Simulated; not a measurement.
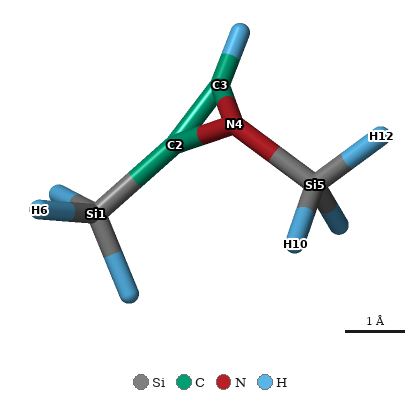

*The structure as given in the input (stick view, seen at a tilt; atoms are numbered from 1 in the order of the input).*

## C$_{2}$H$_{7}$NSi$_{2}$: single-point calculation

- system: C$_{2}$H$_{7}$NSi$_{2}$
- method: RHF-CCSD(T), frozen core/def2-TZVPP

The geometry comes from this level: PBE0-D4/def2-TZVP.

Output
```
Functional definition: HF
  name "HF"
  cite "Fock, Z. Phys. 61, 126 (1930) doi:10.1007/BF01340294"
  parent pbe
  exchange = exact_x
  correlation = 0
1595 factors; integrals over basis functions are off by at most 9.3e-4 eV
mean field evaluation 1: about -19372.3774 eV, gradient 3.4e1 eV
mean field evaluation 2: about -19372.7393 eV, gradient 3.4e1 eV
mean field evaluation 4: about -19376.3764 eV, gradient 5.7e0 eV
mean field evaluation 8: about -19376.4814 eV, gradient 4.2e-1 eV
mean field evaluation 16: about -19376.4826 eV, gradient 1.5e-6 eV
mean field -19376.48256121 eV, -712.0726002728 hartree, gradient 1.5e-6 eV, S^2 0.000000; 0 other end points of the search recorded, 0 dependent functions left out; unrestricted orbitals would lower it
13 core orbitals not correlated: weight in the atoms' cores, before any rotation towards them, 1.000 or more for the frozen orbitals, at most 0.000 for the correlated occupied ones
reference -19376.48256121 eV, -712.0726002728 hartree; 14, 14 occupied and 248, 248 virtual orbitals, 1595 factors
second order -20.95238657 eV of doubles, -0.00000000 eV of singles
cycle   1  -21.38634549 eV  change   -4.3e-1 eV  update   1.2e-1
cycle   2  -22.10443615 eV  change   -7.2e-1 eV  update   3.9e-2
cycle   3  -22.26021794 eV  change   -1.6e-1 eV  update   1.9e-2
cycle   4  -22.25059074 eV  change    9.6e-3 eV  update   5.9e-3
cycle   5  -22.25029655 eV  change    2.9e-4 eV  update   2.7e-3
cycle   6  -22.25138787 eV  change   -1.1e-3 eV  update   8.9e-4
cycle   7  -22.25080977 eV  change    5.8e-4 eV  update   3.6e-4
cycle   8  -22.25084136 eV  change   -3.2e-5 eV  update   1.9e-4
cycle   9  -22.25091304 eV  change   -7.2e-5 eV  update   8.8e-5
cycle  10  -22.25086225 eV  change    5.1e-5 eV  update   4.1e-5
cycle  11  -22.25086816 eV  change   -5.9e-6 eV  update   2.2e-5
```

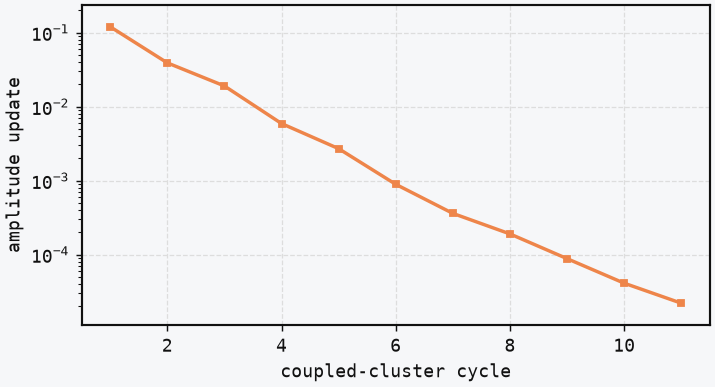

*Convergence of the coupled-cluster equations: amplitude update against the coupled-cluster cycle.*

The residual falls at every step.

```
perturbative correction -1.04939918 eV, -0.0385647085 hartree
Total energy: -19399.78282855 eV, -712.9288693040 hartree
```

This output came from the following input.

Input
```yaml
crystal:
  periodic: [false, false, false]
  atoms:
    - {symbol: Si, position_ang: [-2.130845, 0.149840, 0.483438]}
    - {symbol: C, position_ang: [-0.357701, -0.095767, 0.825479]}
    - {symbol: C, position_ang: [0.787956, -0.218283, 1.388538]}
    - {symbol: N, position_ang: [0.880833, -0.840505, 0.113568]}
    - {symbol: Si, position_ang: [1.648733, -0.058107, -1.247916]}
    - {symbol: H, position_ang: [-2.777782, -1.164354, 0.238660]}
    - {symbol: H, position_ang: [-2.740035, 0.820287, 1.658354]}
    - {symbol: H, position_ang: [-2.285860, 0.994955, -0.727325]}
    - {symbol: H, position_ang: [1.435703, -0.080771, 2.239919]}
    - {symbol: H, position_ang: [1.032309, -0.592356, -2.487619]}
    - {symbol: H, position_ang: [1.486827, 1.427711, -1.220335]}
    - {symbol: H, position_ang: [3.097059, -0.397850, -1.230559]}
basis:
  gaussian: {orbitals: def2-TZVPP}
correlation: {method: ccsd_t}
```

Launched with:
```bash
dft run in.yaml --threads 4 --pin off --events-out ev --progress --plain --max-ram 10444MiB
```

Results in brief

- outcome: converged
- total energy: −19399.7828 eV
- mean-field energy: −19376.4826 eV
- CCSD correlation: −22.2509 eV
- (T) correction: −1.0494 eV
- T1 diagnostic: 0.014
- SCF solution under orbital rotations: stable within restricted orbitals
- hardware: 4 threads of Arm Neoverse V2, 23 GiB of memory available, shared host
- wall time: 2.9 min (CPU time 11 min)
- peak memory: 7.1 GiB
